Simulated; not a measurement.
## Co in P-3m1, not its usual structure: which magnetic order is lowest

Wanted: the moments of Co in P-3m1, not its usual structure and the energy of each order that was tried.

Method: LDA; plane-wave spin-polarised DFT, collinear, default PAW files, self-consistent single point.

This is not the structure that Co takes at ambient pressure and room temperature; it is a model or a phase of other conditions.

**1. The starting structure**

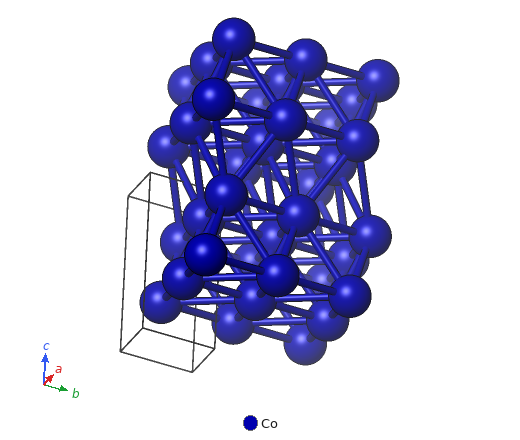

Start, viewed from a free direction; cobalt blue. 3×3×2 cells are drawn.

**2. Order 1, typed as ferro ++**

A self-consistent run from these starting moments shows which magnetic state they lead to.

All moments start parallel, the simplest order.

Contents of input.yaml:

```yaml
crystal:
  lattice:
    - [2.4873648738, 0.0, 0.0]
    - [-1.2436824369, 2.1541211692, 0.0]
    - [0.0, 0.0, 4.0632895034]
  atoms:
    - { symbol: Co, position: [0.66666667, 0.33333333, 0.259861], spin: 2.0 }
    - { symbol: Co, position: [0.33333333, 0.66666667, 0.740139], spin: 2.0 }
magnetization:
  spin_polarized: true
kpoints:
  mp_grid: { grid: [16, 16, 8] }
hamiltonian:
  xc: lda
scf:
  occupations: { method: fermi_dirac, width: 0.1 }
  lower_state_search: "off"
checkpoint:
  write: ground.run
  compress: false
  write_wavefunctions: false
  write_every: 100000
```

On the command line:

```sh
$ dft run input.yaml --threads 2 --pin off --max-ram 5120MiB --backend cpu --events-out ev --progress --plain --runs-dir out
```

Numbers of over 12 decimals in the logs are rounded to 6 here.

The program printed:

```text
Engine: dft, aarch64-unknown-linux-gnu
Pseudopotentials: kind: paw
Pseudopotential: Co, paw, valence charge 17, recommended cutoff 420 eV (normal), Co.paw
Functional definition: SPW92
  exchange = slater_x
  correlation = pw_c
Crystal: 2 atoms, lattice volume = 21.771 Å³
Basis set: ecut = 420 eV, 391 PW (Γ)
Bands: 23, of which v1, the nominal top of the filled ones, is band 17 counted from 1 (16 counted from 0)
Symmetry: 12 space group operations
Space group: P-3m1 (ITA 164), of the structure as read, at distance tolerance 2.8e-5 Å
Magnetic group: BNS 164.85 (UNI 1315), of the structure as read, at distance tolerance 2.8e-5 Å
k-points: 213 of 2048
Non-local potential: Co, projectors of the file, l = 0: 3, l = 1: 2, l = 2: 3, l = 3: 1
PAW form: soft (Blöchl's): semilocal exchange-correlation on the pseudo side does not see the compensation charge
PAW frozen core: Co, regenerated for the run's functional, and the local potential with it (the file was generated under x = pbe(κ = 0.804, μ = 0.219515), c = pbe(β = 0.066725))
PAW one-centre angular grid: Co, 590 points (default); XC on 64 Gauss nodes
Initial density: superposition of atomic densities (chi_scale 0.1, normalization cell)
Starting moments: Σ|m| = 4 μB on 2 of 2 sites
Initial wavefunctions: pseudopotential atomic-orbital guess
Functional: x = slater, c = lda
iter 1 solved again at ethr=1.55e-3 eV; its pass at ethr=3.10e-3 eV (dr2=5.26e-1 eV) is discarded
SCF iter   1: F=—  HF=-10125.410614 eV  |F-HF|=—  |Δ(HF+E_count)|=         —  Δρ=4.17e-2 (↑4.02e-2 ↓4.17e-2)  dr2=5.27e-1  dr2_m=1.10e-1  M=3.264 μB ∫|m|=3.351 μB  β_m=0.30  ethr=1.55e-3  ⟨swp⟩=1.0  Hψ=49140  notcnv=0
preconditioner: auto → none  [metal: Δε(μ)=0.006 eV  Ē_g=9.430 eV  σ=0.100 eV  W_gap=0.01  n_scr=8 (ndim 8)  ℏωp=33.8 eV  f_vac=0.000  D(μ)=1.82/eV (n_scr^D=22)  sad-step TF]
SCF iter   2: F=—  HF=-10125.390807 eV  |F-HF|=—  |Δ(HF+E_count)|=   1.98e-2  Δρ=2.10e-2 (↑1.99e-2 ↓2.10e-2)  dr2=9.28e-2  dr2_m=5.68e-2  M=3.224 μB ∫|m|=3.342 μB  β_m=0.30  ethr=1.55e-3  ⟨swp⟩=2.4  Hψ=13908  notcnv=0
SCF iter   3: F=—  HF=-10125.394164 eV  |F-HF|=—  |Δ(HF+E_count)|=   3.36e-3  Δρ=1.27e-2 (↑1.27e-2 ↓1.27e-2)  dr2=6.66e-3  dr2_m=3.00e-2  M=3.196 μB ∫|m|=3.339 μB  β_m=0.30  ethr=2.73e-4  ⟨swp⟩=2.0  Hψ=15336  notcnv=0
SCF iter   4: F=—  HF=-10125.410506 eV  |F-HF|=—  |Δ(HF+E_count)|=   1.63e-2  Δρ=9.07e-3 (↑9.07e-3 ↓8.88e-3)  dr2=8.32e-4  dr2_m=1.57e-2  M=3.177 μB ∫|m|=3.340 μB  β_m=0.30  ethr=1.96e-5  ⟨swp⟩=2.0  Hψ=15062  notcnv=0
SCF iter   5: F=—  HF=-10125.423704 eV  |F-HF|=—  |Δ(HF+E_count)|=   1.32e-2  Δρ=6.58e-3 (↑6.56e-3 ↓6.58e-3)  dr2=7.60e-4  dr2_m=8.29e-3  M=3.163 μB ∫|m|=3.340 μB  β_m=0.30  ethr=2.45e-6  ⟨swp⟩=2.0  Hψ=18473  notcnv=0
SCF iter   6: F=—  HF=-10125.429801 eV  |F-HF|=—  |Δ(HF+E_count)|=   6.10e-3  Δρ=4.76e-3 (↑4.72e-3 ↓4.76e-3)  dr2=4.24e-4  dr2_m=4.32e-3  M=3.154 μB ∫|m|=3.342 μB  β_m=0.30  ethr=2.24e-6  ⟨swp⟩=2.1  Hψ=13812  notcnv=0
SCF iter   7: F=—  HF=-10125.433137 eV  |F-HF|=—  |Δ(HF+E_count)|=   3.34e-3  Δρ=3.42e-3 (↑3.32e-3 ↓3.42e-3)  dr2=1.19e-5  dr2_m=2.25e-3  M=3.148 μB ∫|m|=3.344 μB  β_m=0.30  ethr=1.25e-6  ⟨swp⟩=2.0  Hψ=15764  notcnv=0
Mixer restart at iter 7: flushing history
spin-set hold released at iteration 7 (site moments contracting): the magnetisation degrees of freedom join the quasi-Newton model from the next iteration; the mixer history was flushed
SCF iter   8: F=—  HF=-10125.434797 eV  |F-HF|=—  |Δ(HF+E_count)|=   1.66e-3  Δρ=2.47e-3 (↑2.40e-3 ↓2.47e-3)  dr2=4.58e-6  dr2_m=1.18e-3  M=3.144 μB ∫|m|=3.346 μB  β_m=0.65  ethr=3.49e-8  ⟨swp⟩=2.0  Hψ=17258  notcnv=0
SCF iter   9: F=—  HF=-10125.436764 eV  |F-HF|=—  |Δ(HF+E_count)|=   1.97e-3  Δρ=6.93e-4 (↑2.68e-4 ↓6.93e-4)  dr2=9.85e-5  dr2_m=1.34e-5  M=3.134 μB ∫|m|=3.353 μB  β_m=0.56  ethr=1.35e-8  ⟨swp⟩=3.0  Hψ=19971  notcnv=0
SCF iter  10: F=—  HF=-10125.436749 eV  |F-HF|=—  |Δ(HF+E_count)|=   1.56e-5  Δρ=3.46e-4 (↑3.46e-4 ↓1.49e-4)  dr2=6.33e-6  dr2_m=1.12e-5  M=3.133 μB ∫|m|=3.353 μB  β_m=0.75  ethr=1.35e-8  ⟨swp⟩=2.0  Hψ=17700  notcnv=0
SCF iter  11: F=—  HF=-10125.436756 eV  |F-HF|=—  |Δ(HF+E_count)|=   7.30e-6  Δρ=1.39e-4 (↑1.14e-4 ↓1.39e-4)  dr2=8.74e-8  dr2_m=3.18e-6  M=3.134 μB ∫|m|=3.354 μB  β_m=0.87  ethr=2.94e-10  ⟨swp⟩=1.4  Hψ=30380  notcnv=0
iter 12 did not close the SCF: its close was put off for a magnetic moment that had not settled (scf_convergence_deferred on its scf_iter line)
SCF iter  12: F=-10125.436758 eV  HF=-10125.436758 eV  |F-HF|=6.52e-9  |Δ(HF+E_count)|=   1.57e-6  Δρ=1.73e-5 (↑1.73e-5 ↓1.47e-5)  dr2=2.49e-8  dr2_m=4.70e-8  M=3.134 μB ∫|m|=3.355 μB  β_m=0.89  ethr=2.57e-10  ⟨swp⟩=3.0  Hψ=23249  notcnv=0
SCF iter  13: F=-10125.436758 eV  HF=-10125.436758 eV  |F-HF|=4.89e-8  |Δ(HF+E_count)|=   3.41e-8  Δρ=5.55e-6 (↑4.32e-6 ↓5.55e-6)  dr2=5.59e-8  dr2_m=6.11e-10  M=3.134 μB ∫|m|=3.356 μB  ethr=7.33e-11  ⟨swp⟩=1.0  Hψ=27985  notcnv=0
SCF 1 converged in 13 iterations: F = -10125.436758 eV  dr2 = 5.59e-8
  greatest PAW one-centre occupation: 1.002 electrons in one spin orbital (limit 2), on the Co atom at site 1 (counted from 0), in its partial waves of l = 1
SCF converged after 13 iterations
Magnetization: 3.1339 μB (18.5669 up, 15.4331 down)
Absolute magnetization: 3.3565 μB (∫|ρ↑−ρ↓|, with the PAW one-centre terms)
Spin contamination: 0.0379 ħ² per cell (⟨S²⟩ above its minimum at these occupations)
Per-site moments (μB) at R_I (Å): [(1.618593, 0.999469), (1.618593, 0.999469)]
Free energy (F): -10125.436758 eV
Harris-Foulkes:  -10125.436758 eV  (|F-HF|=4.89e-8)
Internal energy: -10125.375144 eV  (E = F + TS)
E sigma→0 (E₀):  -10125.405951 eV
Entropy (-TS):   -0.061614 eV (-30.807 meV/atom)
Fermi energy:    18.173336 eV
--- Per-component energies (eV) ---
  E_band       = -496.435234
  E_kinetic    = 907.505417
  E_local      = -5697.030568  (includes V_loc(G=0)·N_el)
  E_nonlocal   = 918.522094
  E_hartree    = 2380.348574
  E_xc         = -314.980826
  E_vxc        = -408.905374  (∫ρ·V_xc dr)
  E_paw        = -2904.416049  (= ΣΔE_a)
  E_vpaw       = -977.228018  (= ΣTr[D̂ρ^β])
  E_aug_tail   = 0.000059  (compensation charges beyond the density's cutoff)
  E_ewald      = -5416.160346
  E_core_change = 0.836501  (= ΣΔE_core)
  E_smearing   = -0.061614  (= −TS)
  E_closure    = 0.000000  (closes the sum)
  Σ components = -10125.436758   (vs F -10125.436758, Δ=0.00e0)
```

Run time: 8.8 s. Hardware: 2 threads of Arm Neoverse V1, shared host; peak memory 0.39 GiB.

In the SCF lines HF is the Harris–Foulkes energy and dr2 the Hartree energy of the density residual, in eV; the loop may stop once dr2 is under the threshold and the program's other checks hold. Hψ counts applications of the Hamiltonian.

Site moment by atom:

| atom | site moment (μB) |
| --- | --- |
| Co1 | 1.62 |
| Co2 | 1.62 |

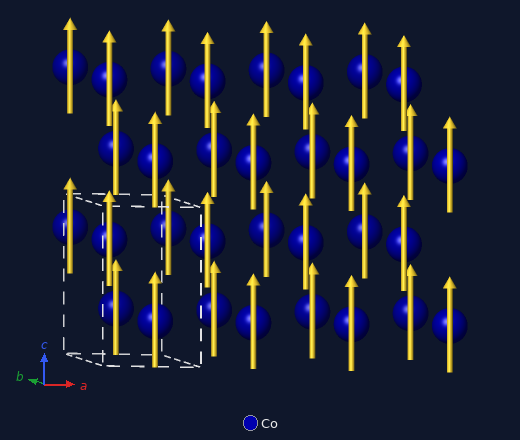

Site moment as arrows, the longest 1.62 μB. Up and down stand for the sign. Arrows give size and sign along the axis of quantisation, drawn up and down the page. 4×2×2 cells are drawn.

The run ends ferromagnetic, with moments up to 1.62 μB.

**3. Start 2: antiferro +−**

Now an order with opposed moments, at the same cutoff and smearing.

input.yaml, as its differences from that of step 2:

```diff
@@ -7,3 +7,3 @@
     - { symbol: Co, position: [0.66666667, 0.33333333, 0.259861], spin: 2.0 }
-    - { symbol: Co, position: [0.33333333, 0.66666667, 0.740139], spin: 2.0 }
+    - { symbol: Co, position: [0.33333333, 0.66666667, 0.740139], spin: -2.0 }
 magnetization:
```

The program printed:

```text
[...]
Crystal: 2 atoms, lattice volume = 21.771 Å³
Basis set: ecut = 420 eV, 391 PW (Γ)
Bands: 23, of which v1, the nominal top of the filled ones, is band 17 counted from 1 (16 counted from 0)
Symmetry: 6 space group operations
[...]
k-points: 213 of 2048 (time reversal used)
[...]
Starting moments: Σ|m| = 4 μB on 2 of 2 sites
Starting magnetic order: antiferromagnet; an inversion exchanges its spin sublattices: spin-degenerate at every k-point
[...]
SCF iter  33: F=-10125.127614 eV  HF=-10125.127614 eV  |F-HF|=5.83e-8  |Δ(HF+E_count)|=  1.18e-10  Δρ=8.92e-6 (↑8.92e-6 ↓8.68e-6)  dr2=6.28e-8  dr2_m=1.70e-11  M=0.000 μB ∫|m|=0.000 μB  ethr=6.89e-12  ⟨swp⟩=1.0  Hψ=26833  notcnv=0
WARN: the starting moments were not kept: the SCF closed with an absolute magnetisation of 5.1e-5 μB, where they sum to 4 μB in size (2 sites). That is at most 0.1 of that sum. Measured as dr2_m measures the in/out step, that magnetisation stands 3.4e-9 eV from none, at or under the dr2_threshold of 1.0e-7 eV: it is no larger than a step whose dr2_m would equal this threshold. The system may hold no moment; this SCF  [...]
The SCF converged. Along the directions that its mixing steps explored, a Ritz value of the dielectric operator 1 − χ₀K read negative at each of the last 4 readings (its real part and the size of its imaginary part sum to between -0.50 and -0.50).
SCF 1 converged in 33 iterations: F = -10125.127614 eV  dr2 = 6.28e-8
[...]
No search for a lower state was made along the close's negative reading: the deck asks for none (scf.lower_state_search: off) (following: asked_to_warn; scf.lower_state_search in the input reference).
SCF converged after 33 iterations
Magnetization: 0.0000 μB (17.0000 up, 17.0000 down)
Absolute magnetization: 0.0001 μB (∫|ρ↑−ρ↓|, with the PAW one-centre terms)
[...]
Per-site moments (μB) at R_I (Å): [(2.700963541216434e-5, 0.999469), (-2.376163986792389e-5, 0.999469)]
Free energy (F): -10125.127614 eV
[...]
Internal energy: -10124.941351 eV  (E = F + TS)
E sigma→0 (E₀):  -10125.034482 eV
Entropy (-TS):   -0.186264 eV (-93.132 meV/atom)
Fermi energy:    18.113730 eV
[...]
```

Run time: 36 s. Hardware: 2 threads; peak memory 0.45 GiB.

The site moment vanishes on all atoms.

The run ends non-magnetic by the rule used here (no moment over 0.15 μB; the largest is 0.000), 155 meV an atom above the first run in free energy.

**4. Order 3, typed as antiferro q=(0,0,1/2) +−+−**

Wavevectors q are in fractions of the reciprocal vectors of the first cell as typed.

This order needs a doubled cell of 4 atoms.

input.yaml, the sections that differ from step 3:

```yaml
crystal:
  lattice:
    - [2.4873648738, 0.0, 0.0]
    - [-1.2436824369, 2.1541211692, 0.0]
    - [0.0, 0.0, 8.1265790068]
  atoms:
    - { symbol: Co, position: [0.66666667, 0.33333333, 0.1299305], spin: 2.0 }
    - { symbol: Co, position: [0.66666667, 0.33333333, 0.6299305], spin: -2.0 }
    - { symbol: Co, position: [0.33333333, 0.66666667, 0.3700695], spin: 2.0 }
    - { symbol: Co, position: [0.33333333, 0.66666667, 0.8700695], spin: -2.0 }
kpoints:
  mp_grid: { grid: [16, 16, 4] }
# magnetization, hamiltonian, scf, checkpoint: as in step 3
```

The program printed:

```text
[...]
Crystal: 4 atoms, lattice volume = 43.543 Å³
Basis set: ecut = 420 eV, 825 PW (Γ)
Bands: 46, of which v1, the nominal top of the filled ones, is band 34 counted from 1 (33 counted from 0)
Symmetry: 12 space group operations
[...]
k-points: 111 of 1024
[...]
Starting moments: Σ|m| = 8 μB on 4 of 4 sites
[...]
Absolute magnetization: 5.7660 μB (∫|ρ↑−ρ↓|, with the PAW one-centre terms)
[...]
Per-site moments (μB) at R_I (Å): [(1.400281, 0.999469), (-1.400281, 0.999469), (1.400281, 0.999469), (-1.400281, 0.999469)]
Free energy (F): -20250.550512 eV
[...]
Internal energy: -20250.358122 eV  (E = F + TS)
E sigma→0 (E₀):  -20250.454317 eV
Entropy (-TS):   -0.192390 eV (-48.097 meV/atom)
Fermi energy:    18.220529 eV
[...]
[key lines of the parts left out:]
SCF converged after 15 iterations
Magnetization: 0.0000 μB (34.0000 up, 34.0000 down)
```

Wall time 9.7 s (2 threads); peak memory 0.49 GiB; 19 s of CPU time.

Site moment by atom:

| atom | site moment (μB) |
| --- | --- |
| Co1 | 1.40 |
| Co2 | -1.40 |
| Co3 | 1.40 |
| Co4 | -1.40 |

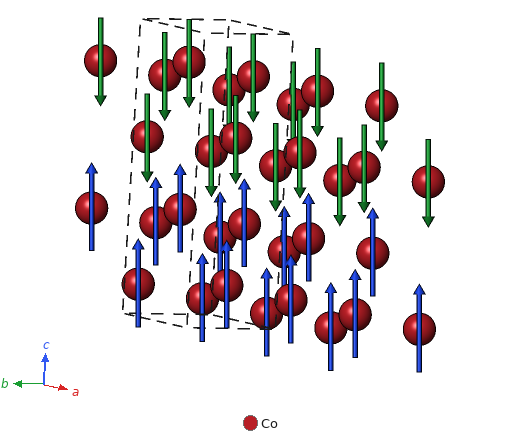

Site moment as arrows, the longest 1.40 μB. Up and down stand for the sign. Arrows give size and sign along the axis of quantisation, drawn up and down the page. The two directions have two colours. 4×2×1 cells are drawn.

The run ends antiferromagnetic, with moments up to 1.40 μB, 80.8 meV an atom above the first run in free energy.

**5. Run 4 (antiferro q=(0,1/2,1/2) +−−+)**

The density is converged from the given moments; the state reached depends on that start.

This order needs a doubled cell of 4 atoms.

This run holds the same structure in another cell (b 2.487 → 4.975 Å, c 8.127 → 4.764 Å, α 90.0 → 58.5°, β 90.0 → 105.1°).

input.yaml, the sections that differ from step 4:

```yaml
crystal:
  lattice:
    - [2.4873648738, 0.0, 0.0]
    - [-2.4873648738, 4.3082423384, 0.0]
    - [-1.2436824369, 2.1541211692, 4.0632895034]
  atoms:
    - { symbol: Co, position: [0.66666667, 0.036736165, 0.259861], spin: 2.0 }
    - { symbol: Co, position: [0.66666667, 0.536736165, 0.259861], spin: -2.0 }
    - { symbol: Co, position: [0.33333333, 0.963263835, 0.740139], spin: -2.0 }
    - { symbol: Co, position: [0.33333333, 0.463263835, 0.740139], spin: 2.0 }
kpoints:
  mp_grid: { grid: [15, 15, 15] }
# magnetization, hamiltonian, scf, checkpoint: as in step 4
```

The program printed:

```text
[...]
Crystal: 4 atoms, lattice volume = 43.543 Å³
Basis set: ecut = 420 eV, 823 PW (Γ)
Bands: 46, of which v1, the nominal top of the filled ones, is band 34 counted from 1 (33 counted from 0)
Symmetry: 4 space group operations
[...]
k-points: 904 of 3375
[...]
Starting moments: Σ|m| = 8 μB on 4 of 4 sites
[...]
SCF iter  29: F=-20250.254138 eV  HF=-20250.254138 eV  |F-HF|=1.82e-11  |Δ(HF+E_count)|=   1.64e-8  Δρ=3.33e-7 (↑3.33e-7 ↓3.33e-7)  dr2=4.55e-11  dr2_m=1.73e-11  M=0.000 μB ∫|m|=0.317 μB  ethr=1.00e-12  ⟨swp⟩=1.0  Hψ=168644  notcnv=0
SCF 1 converged in 29 iterations: F = -20250.254138 eV  dr2 = 4.55e-11
[...]
SCF converged after 29 iterations
Magnetization: 0.0000 μB (34.0000 up, 34.0000 down)
Absolute magnetization: 0.3168 μB (∫|ρ↑−ρ↓|, with the PAW one-centre terms)
[...]
Per-site moments (μB) at R_I (Å): [(0.077559, 0.999469), (-0.077559, 0.999469), (-0.077559, 0.999469), (0.077559, 0.999469)]
Free energy (F): -20250.254138 eV
[...]
Internal energy: -20249.881056 eV  (E = F + TS)
E sigma→0 (E₀):  -20250.067597 eV
Entropy (-TS):   -0.373081 eV (-93.270 meV/atom)
Fermi energy:    18.112353 eV
[...]
```

The job ended after 2.9 min (2 threads; peak memory 1.9 GiB).

The run ends non-magnetic by the rule used here (no moment over 0.15 μB; the largest is 0.078), 155 meV an atom above the first run in free energy.

**6. Order 5, typed as antiferro q=(0,1/2,0) +−−+**

The cell is doubled to 4 atoms to hold this order.

This run holds the same structure in another cell (c 4.764 → 4.063 Å, α 58.5 → 90.0°, β 105.1 → 90.0°).

input.yaml, the sections that differ from step 5:

```yaml
crystal:
  lattice:
    - [2.4873648738, 0.0, 0.0]
    - [-2.4873648738, 4.3082423384, 0.0]
    - [0.0, 0.0, 4.0632895034]
  atoms:
    - { symbol: Co, position: [0.66666667, 0.166666665, 0.259861], spin: 2.0 }
    - { symbol: Co, position: [0.66666667, 0.666666665, 0.259861], spin: -2.0 }
    - { symbol: Co, position: [0.33333333, 0.333333335, 0.740139], spin: -2.0 }
    - { symbol: Co, position: [0.33333333, 0.833333335, 0.740139], spin: 2.0 }
kpoints:
  mp_grid: { grid: [16, 8, 8] }
# magnetization, hamiltonian, scf, checkpoint: as in step 5
```

The program printed:

```text
[...]
Crystal: 4 atoms, lattice volume = 43.543 Å³
Basis set: ecut = 420 eV, 819 PW (Γ)
Bands: 46, of which v1, the nominal top of the filled ones, is band 34 counted from 1 (33 counted from 0)
Symmetry: 4 space group operations
[...]
k-points: 298 of 1024
[...]
Starting moments: Σ|m| = 8 μB on 4 of 4 sites
[...]
Per-site moments (μB) at R_I (Å): [(7.116808815312774e-7, 0.999469), (-7.116808815312774e-7, 0.999469), (-7.116808816681739e-7, 0.999469), (7.116808816681739e-7, 0.999469)]
Free energy (F): -20250.255228 eV
[...]
Internal energy: -20249.882702 eV  (E = F + TS)
E sigma→0 (E₀):  -20250.068965 eV
Entropy (-TS):   -0.372527 eV (-93.132 meV/atom)
Fermi energy:    18.113755 eV
[...]
[key lines of the parts left out:]
SCF converged after 25 iterations
Magnetization: 0.0000 μB (34.0000 up, 34.0000 down)
```

The job ended after 47 s (2 threads; peak memory 0.84 GiB).

The run ends non-magnetic by the rule used here (no moment over 0.15 μB; the largest is 0.000), 155 meV an atom above the first run in free energy.

**7. Ranking**

Lowest of the starts tried; no proof of the ground state; «order kept» is no where a typed moment turned over or fell under 0.15 μB. Ranking, by row:

| typed order | final state | order kept | energy over the lowest (meV an atom) | energy (meV a magnetic atom) | largest moment (μB) | net moment (μB a cell) | atoms |
| --- | --- | --- | --- | --- | --- | --- | --- |
| ferro ++ | ferromagnetic | yes | 0 | 0 | 1.619 | 3.134 | 2 |
| antiferro q=(0,0,1/2) +-+- | antiferromagnetic | yes | 80.75 | 80.75 | 1.4 | 0 | 4 |
| antiferro q=(0,1/2,0) +--+ | non-magnetic | no | 154.6 | 154.6 | 0 | 0 | 4 |
| antiferro +- | non-magnetic | no | 154.6 | 154.6 | 0 | 0 | 2 |
| antiferro q=(0,1/2,1/2) +--+ | non-magnetic | no | 154.8 | 154.8 | 0.078 | 0 | 4 |

**8. Results**

| Quantity | Value |
| --- | --- |
| lowest state found | ferromagnetic (typed ferro ++) |
| largest site moment in that state | 1.62 μB |
| net moment a cell in that state | 3.13 μB |
| next state | antiferromagnetic, 80.8 meV a magnetic atom higher |

In words: Of the runs that finished, the ferromagnetic state from the start «ferro ++» lies lowest, with moments up to 1.62 μB, 81 meV a magnetic atom below the next, an antiferromagnetic state. 3 of 5 starts lost or turned typed moments, so their energies belong to the state reached, not the one typed.

What this leaves open: The k meshes of the cells are not all equivalent, which blurs small differences. Only free energies at a smearing of 0.1 eV are compared; with states at the Fermi level the differences shift at zero width. Only 4 distinct end states were reached, which is no proof of the ground state: further patterns and wavevectors are not in the ranking. The cell is a computed entry of a database, at its computed volume; whether it is the phase that this substance takes at low temperature was not checked, so the results belong to this structure alone. The program's own search for lower states was off in the run that this rests on.

[Logs and program files are shortened in this print: banners, set-up blocks, solver, clock and traceback lines can be left out without a mark of their own.]

[Logs are printed without paths, hosts, clocks, repeated set-up lines and the standing remarks that a program may print on its own settings, such as how far it seeks lower states.]

[Hosts, paths, dates, database ids (printed as entryN), source tags and the programs' standing remarks are cut or masked in the printed files.]

[Where a cell is said to come from a database of computed structures, the database is the Materials Project.]
